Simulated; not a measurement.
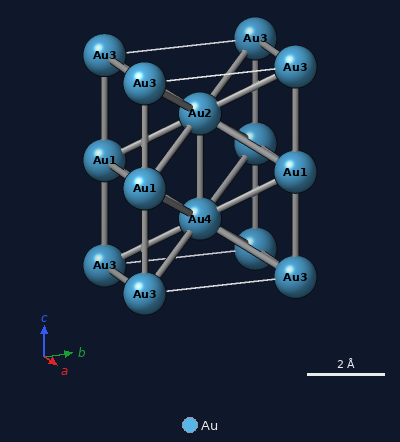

The input geometry (ball-and-stick view of the reduced cell, seen slightly off an axis; atoms are numbered from 1 in the order of the input). Near neighbours in the crystal (not all of them lie inside the picture): Au has 12 Au at 2.84 to 3.00 Å.

## Geometry relaxation, with input and output: Au (part 1 of 2)

The run: geometry relaxation of Au (C2/m, 4 atoms in the cell). Method and program: DFT PBE, scalar-relativistic, plane waves, PAW, no spin polarisation.

The structure derives from an entry of the Crystallography Open Database. It belongs to a series of runs on one base structure; here: film's bulk on the substrate's plane, third vector and atoms relaxed. Figures and captions count atoms from 1; the log counts them from 0 in places.

**Input file**
```yaml
crystal:
  lattice:
    - [5.293130461, 0.0, 0.0]
    - [0.0, 5.680217882, 0.0]
    - [-1.7643768203, 0.0, 2.3949304732]
  atoms:
    - { symbol: Au, position: [0.0, 0.5, 0.0] }
    - { symbol: Au, position: [0.5, 0.75, 0.0] }
    - { symbol: Au, position: [0.0, 0.0, 0.0] }
    - { symbol: Au, position: [0.5, 0.25, 0.0] }
basis:
  ecutwfc: 420
kpoints:
  mp_grid: { grid: [7, 6, 14] }
hamiltonian:
  xc: pbe
scf:
  occupations: { method: gaussian, width: 0.1 }
output:
  forces: true
  stress: true
  eigenvalues: true
relax:
  adjacent_minimum: "off"
  f_tol: 0.01
  max_steps: 50
  cell: { fix: [a, b, gamma], stress_tol: 0.1 }
```

Machine: 8 threads of Intel Xeon (Granite Rapids), 32 GiB of memory available, shared host.

Command:
```bash
dft run input.yaml --threads 8 --pin off --max-ram 20480MiB --backend cpu --events-out ev --progress --plain --runs-dir out
```

**Output**
```
Engine: dft, x86_64-unknown-linux-gnu
Pseudopotentials: kind: paw
Pseudopotential: Au, paw, valence charge 19, recommended cutoff 420 eV (normal), Au.paw
Functional definition: PBE
  parameter kappa = 0.804
  parameter beta = 0.06672455060314922
  exchange = pbe_x(kappa = kappa, mu = beta*pi^2/3)
  correlation = pbe_c(beta = beta)
Crystal: 4 atoms, lattice volume = 72.006 Å³
Basis set: ecut = 420 eV, 1387 PW (Γ), exchange–correlation on 72×80×40 points (8 copies of the dense FFT grid, shifted against one another)
Bands: 46, of which v1, the nominal top of the filled ones, is band 38 counted from 1 (37 counted from 0)
Symmetry: 16 space group operations
Space group: C2/m (ITA 12), of the structure as read, at distance tolerance 4.2e-5 Å
k-points: 200 of 588
Non-local potential: Au, projectors of the file, l = 0: 3, l = 1: 2, l = 2: 2, l = 3: 1
PAW form: soft (Blöchl's): semilocal exchange-correlation on the pseudo side does not see the compensation charge
PAW one-centre angular grid: Au, 590 points (default); XC on 64 Gauss nodes
Initial density: superposition of atomic densities (neutral atoms: chi_scale 0, normalization atom), corrected by the library's trained network
Initial wavefunctions: pseudopotential atomic-orbital guess
Functional: x = pbe(κ = 0.804, μ = 0.2195149727645171), c = pbe(β = 0.06672455060314922)
SCF iter   1: F=—  HF=-52597.283886 eV  |F-HF|=—  |Δ(HF+E_count)|=         —  Δρ=1.79e-3  dr2=6.25e-4  ethr=1.77e-3  ⟨swp⟩=6.0  Hψ=30138  notcnv=0  defer=153
preconditioner: auto → Kerker (q_TF=auto, 2.753 Å⁻¹)  [metal: Δε(μ)=0.019 eV  Ē_g=10.381 eV  σ=0.100 eV  W_gap=0.10  n_scr=24 (ndim 8)  ℏωp=29.0 eV  f_vac=0.000  D(μ)=1.24/eV (n_scr^D=4)]
SCF iter   2: F=—  HF=-52597.286821 eV  |F-HF|=—  |Δ(HF+E_count)|=   2.93e-3  Δρ=9.85e-4  dr2=1.84e-4  ethr=8.23e-7  ⟨swp⟩=2.7  Hψ=19585  notcnv=0  defer=180
SCF iter   3: F=—  HF=-52597.287149 eV  |F-HF|=—  |Δ(HF+E_count)|=   3.28e-4  Δρ=1.01e-4  dr2=3.83e-6  ethr=2.42e-7  ⟨swp⟩=2.0  Hψ=13022  notcnv=0  defer=180
SCF iter   4: F=—  HF=-52597.287137 eV  |F-HF|=—  |Δ(HF+E_count)|=   1.19e-5  Δρ=2.71e-5  dr2=3.61e-7  ethr=5.04e-9  ⟨swp⟩=2.0  Hψ=12688  notcnv=0  defer=180
iter 5 did not close the SCF: its close was put off for the readings that it lacked (scf_convergence_deferred on its scf_iter line)
SCF iter   5: F=-52597.287137 eV  HF=-52597.287137 eV  |F-HF|=5.11e-9  |Δ(HF+E_count)|=   4.02e-8  Δρ=5.78e-6  dr2=1.74e-8  ethr=4.76e-10  ⟨swp⟩=2.3  Hψ=13037  notcnv=0  defer=180
SCF iter   6: F=-52597.287137 eV  HF=-52597.287137 eV  |F-HF|=2.55e-10  |Δ(HF+E_count)|=   6.42e-9  Δρ=1.05e-6  dr2=5.54e-10  ethr=2.29e-11  ⟨swp⟩=6.2  Hψ=35675  notcnv=0
SCF 1 converged in 6 iterations: F = -52597.287137 eV  dr2 = 5.54e-10
  greatest PAW one-centre occupation: 1.000 electrons in one spin orbital (limit 2), on the Au atom at site 3 (counted from 0), in its partial waves of l = 0
relax step   1: F+E_penalty+E_count = -52597.28713731 eV  Δ(F+E_penalty+E_count) = +0.000e0 eV  max|allowed force component| = 7.652e-28 eV/Å  Δτ_max = 0.0000 Å  P = +0.053 GPa  Ω = 72.006 Å³  fix = [a, b, gamma]  reactions: a -1.379, b +1.418 GPa  (6 SCF iters, dr2 threshold 1.00e-7 eV, accepted)
Crystal: 4 atoms, lattice volume = 72.060 Å³
Basis set: ecut = 420 eV, 1391 PW (Γ), exchange–correlation on 72×80×40 points (8 copies of the dense FFT grid, shifted against one another)
Initial density: handed on by an earlier stage of this run
Initial wavefunctions: those handed on with the density
iter 1 solved again at ethr=6.02e-8 eV; its pass at ethr=3.10e-3 eV (dr2=4.58e-5 eV) is discarded
SCF iter   1: F=—  HF=-52597.287997 eV  |F-HF|=—  |Δ(HF+E_count)|=         —  Δρ=4.63e-4  dr2=5.09e-5  ethr=6.02e-8  ⟨swp⟩=2.7  Hψ=45100  notcnv=0
preconditioner: auto → Kerker (q_TF=auto, 2.753 Å⁻¹)  [metal: Δε(μ)=0.010 eV  Ē_g=10.374 eV  σ=0.100 eV  W_gap=0.06  n_scr=24 (ndim 8)  ℏωp=29.0 eV  f_vac=0.000  D(μ)=1.21/eV (n_scr^D=4)]
SCF iter   2: F=—  HF=-52597.287993 eV  |F-HF|=—  |Δ(HF+E_count)|=   3.99e-6  Δρ=2.62e-4  dr2=1.72e-5  ethr=6.02e-8  ⟨swp⟩=1.0  Hψ=9200  notcnv=0
SCF iter   3: F=-52597.287992 eV  HF=-52597.287991 eV  |F-HF|=7.37e-8  |Δ(HF+E_count)|=   1.56e-6  Δρ=1.91e-5  dr2=1.11e-7  ethr=4.64e-10  ⟨swp⟩=4.0  Hψ=42402  notcnv=0
SCF 2 converged in 3 iterations: F = -52597.287992 eV  dr2 = 1.11e-7
relax step   2: F+E_penalty+E_count = -52597.28799157 eV  Δ(F+E_penalty+E_count) = -8.543e-4 eV  max|allowed force component| = 6.216e-28 eV/Å  Δτ_max = 0.0000 Å  P = -0.092 GPa  Ω = 72.060 Å³  energy of the carried Pulay correction = -2.042e-5 eV  fix = [a, b, gamma]  reactions: a -1.466, b +1.244 GPa  (3 SCF iters, dr2 threshold 3.53e-7 eV, accepted)
Crystal: 4 atoms, lattice volume = 71.868 Å³
Basis set: ecut = 420 eV, 1389 PW (Γ), exchange–correlation on 72×80×40 points (8 copies of the dense FFT grid, shifted against one another)
iter 1 solved again at ethr=1.49e-7 eV; its pass at ethr=3.10e-3 eV (dr2=1.14e-4 eV) is discarded
SCF iter   1: F=—  HF=-52597.287982 eV  |F-HF|=—  |Δ(HF+E_count)|=         —  Δρ=5.31e-4  dr2=8.35e-5  ethr=1.49e-7  ⟨swp⟩=2.3  Hψ=44832  notcnv=0
preconditioner: auto → Kerker (q_TF=auto, 2.754 Å⁻¹)  [metal: Δε(μ)=0.012 eV  Ē_g=10.400 eV  σ=0.100 eV  W_gap=0.07  n_scr=24 (ndim 8)  ℏωp=29.1 eV  f_vac=0.000  D(μ)=1.19/eV (n_scr^D=4)]
SCF iter   2: F=—  HF=-52597.287978 eV  |F-HF|=—  |Δ(HF+E_count)|=   3.80e-6  Δρ=3.02e-4  dr2=2.63e-5  ethr=1.10e-7  ⟨swp⟩=1.0  Hψ=9200  notcnv=0
SCF iter   3: F=—  HF=-52597.287975 eV  |F-HF|=—  |Δ(HF+E_count)|=   3.67e-6  Δρ=3.37e-5  dr2=4.53e-7  ethr=3.46e-8  ⟨swp⟩=2.2  Hψ=12987  notcnv=0
SCF iter   4: F=-52597.287975 eV  HF=-52597.287975 eV  |F-HF|=1.08e-8  |Δ(HF+E_count)|=   2.55e-7  Δρ=8.72e-6  dr2=3.64e-8  ethr=1.05e-10  ⟨swp⟩=5.2  Hψ=33341  notcnv=0
SCF 3 converged in 4 iterations: F = -52597.287975 eV  dr2 = 3.64e-8
relax step   3: F+E_penalty+E_count = -52597.28797481 eV  Δ(F+E_penalty+E_count) = +1.676e-5 eV  max|allowed force component| = 6.153e-28 eV/Å  Δτ_max = 0.0000 Å  P = +0.233 GPa  Ω = 71.868 Å³  energy of the carried Pulay correction = +3.973e-5 eV  fix = [a, b, gamma]  (4 SCF iters, dr2 threshold 8.00e-8 eV, rejected (line search))
Crystal: 4 atoms, lattice volume = 72.061 Å³
Basis set: ecut = 420 eV, 1395 PW (Γ), exchange–correlation on 72×80×40 points (8 copies of the dense FFT grid, shifted against one another)
iter 1 solved again at ethr=2.33e-7 eV; its pass at ethr=3.10e-3 eV (dr2=1.77e-4 eV) is discarded
SCF iter   1: F=—  HF=-52597.288218 eV  |F-HF|=—  |Δ(HF+E_count)|=         —  Δρ=3.04e-4  dr2=4.24e-5  ethr=2.33e-7  ⟨swp⟩=3.0  Hψ=38681  notcnv=0
preconditioner: auto → Kerker (q_TF=auto, 2.753 Å⁻¹)  [metal: Δε(μ)=0.019 eV  Ē_g=10.374 eV  σ=0.100 eV  W_gap=0.11  n_scr=24 (ndim 8)  ℏωp=29.0 eV  f_vac=0.000  D(μ)=1.18/eV (n_scr^D=4)]
SCF iter   2: F=—  HF=-52597.288213 eV  |F-HF|=—  |Δ(HF+E_count)|=   4.85e-6  Δρ=1.67e-4  dr2=1.10e-5  ethr=5.58e-8  ⟨swp⟩=1.9  Hψ=11892  notcnv=0
SCF iter   3: F=—  HF=-52597.288211 eV  |F-HF|=—  |Δ(HF+E_count)|=   1.90e-6  Δρ=2.80e-5  dr2=3.27e-7  ethr=1.45e-8  ⟨swp⟩=2.6  Hψ=13386  notcnv=0
SCF iter   4: F=—  HF=-52597.288211 eV  |F-HF|=—  |Δ(HF+E_count)|=   4.61e-7  Δρ=6.57e-6  dr2=1.72e-8  ethr=4.30e-10  ⟨swp⟩=2.2  Hψ=13190  notcnv=0
SCF iter   5: F=—  HF=-52597.288211 eV  |F-HF|=—  |Δ(HF+E_count)|=   8.49e-9  Δρ=1.42e-6  dr2=1.53e-9  ethr=2.26e-11  ⟨swp⟩=2.4  Hψ=15730  notcnv=0
SCF iter   6: F=-52597.288211 eV  HF=-52597.288211 eV  |F-HF|=1.46e-11  |Δ(HF+E_count)|=  1.24e-10  Δρ=3.05e-7  dr2=5.97e-11  ethr=1.00e-12  ⟨swp⟩=4.2  Hψ=29820  notcnv=0
SCF 4 converged in 6 iterations: F = -52597.288211 eV  dr2 = 5.97e-11
relax step   4: F+E_penalty+E_count = -52597.28821139 eV  Δ(F+E_penalty+E_count) = -2.198e-4 eV  max|allowed force component| = 2.303e-28 eV/Å  Δτ_max = 0.0000 Å  P = -0.122 GPa  Ω = 72.061 Å³  energy of the carried Pulay correction = -2.318e-5 eV  fix = [a, b, gamma]  reactions: a -1.466, b +1.158 GPa  (6 SCF iters, accepted)
Initial wavefunctions: pseudopotential atomic-orbital guess (no wavefunctions were taken with the density)
iter 1 solved again at ethr=2.65e-9 eV; its pass at ethr=3.10e-3 eV (dr2=2.01e-6 eV) is discarded
SCF iter   1: F=—  HF=-52597.288127 eV  |F-HF|=—  |Δ(HF+E_count)|=         —  Δρ=1.96e-4  dr2=6.15e-7  ethr=2.65e-9  ⟨swp⟩=4.1  Hψ=60430  notcnv=0
preconditioner: auto → Kerker (q_TF=auto, 2.753 Å⁻¹)  [metal: Δε(μ)=0.019 eV  Ē_g=10.373 eV  σ=0.100 eV  W_gap=0.11  n_scr=24 (ndim 8)  ℏωp=29.0 eV  f_vac=0.000  D(μ)=1.18/eV (n_scr^D=4)]
SCF iter   2: F=—  HF=-52597.288201 eV  |F-HF|=—  |Δ(HF+E_count)|=   7.39e-5  Δρ=9.97e-5  dr2=1.59e-7  ethr=8.09e-10  ⟨swp⟩=1.0  Hψ=9200  notcnv=0
SCF iter   3: F=-52597.288226 eV  HF=-52597.288226 eV  |F-HF|=8.73e-11  |Δ(HF+E_count)|=   2.52e-5  Δρ=5.59e-7  dr2=6.65e-11  ethr=1.00e-12  ⟨swp⟩=5.4  Hψ=42686  notcnv=0
SCF 5 converged in 3 iterations: F = -52597.288226 eV  dr2 = 6.65e-11
relax step   5: F+E_penalty+E_count = -52597.28822642 eV  Δ(F+E_penalty+E_count) = -1.503e-5 eV  max|allowed force component| = 1.767e-28 eV/Å  Δτ_max = 0.0000 Å  P = -0.122 GPa  Ω = 72.061 Å³  fix = [a, b, gamma]  reactions: a -1.466, b +1.158 GPa  stress off target by 5.86e-2 GPa on what of the cell is left free  SCF on the basis re-selected at this cell (its energy is not comparable with the rows above)  (3 SCF iters)
```

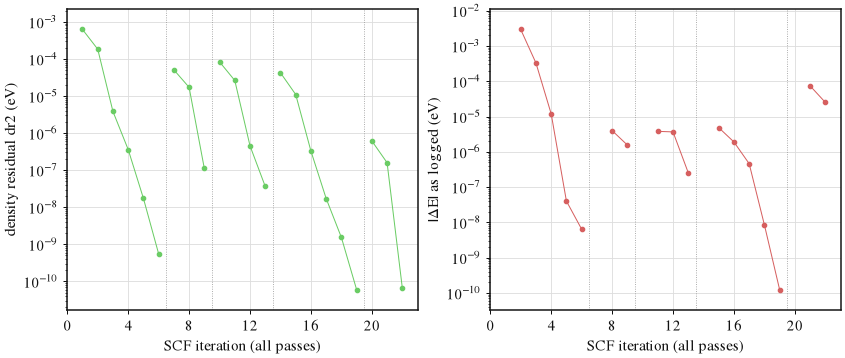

Convergence of the self-consistent field: density residual dr2 and size of the energy change against the SCF iteration. The dotted lines part the SCF passes of the relaxation: geometry steps, rejected trials and re-solves on a re-selected basis. The 5 passes take 3 to 6 iterations each, 22 in all.

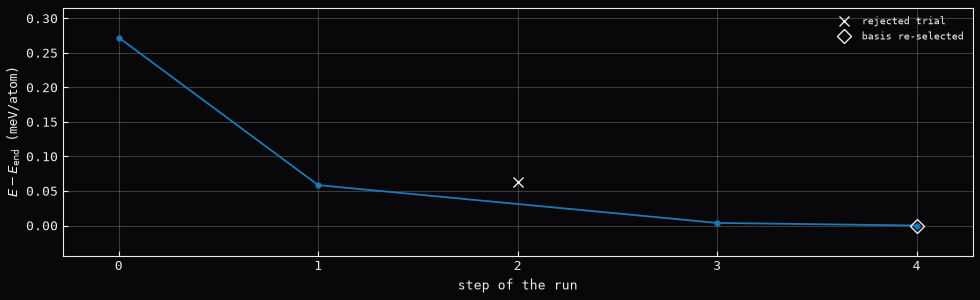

Progress of the relaxation, step by step (the first geometry is step 0 here and step 1 in the log).
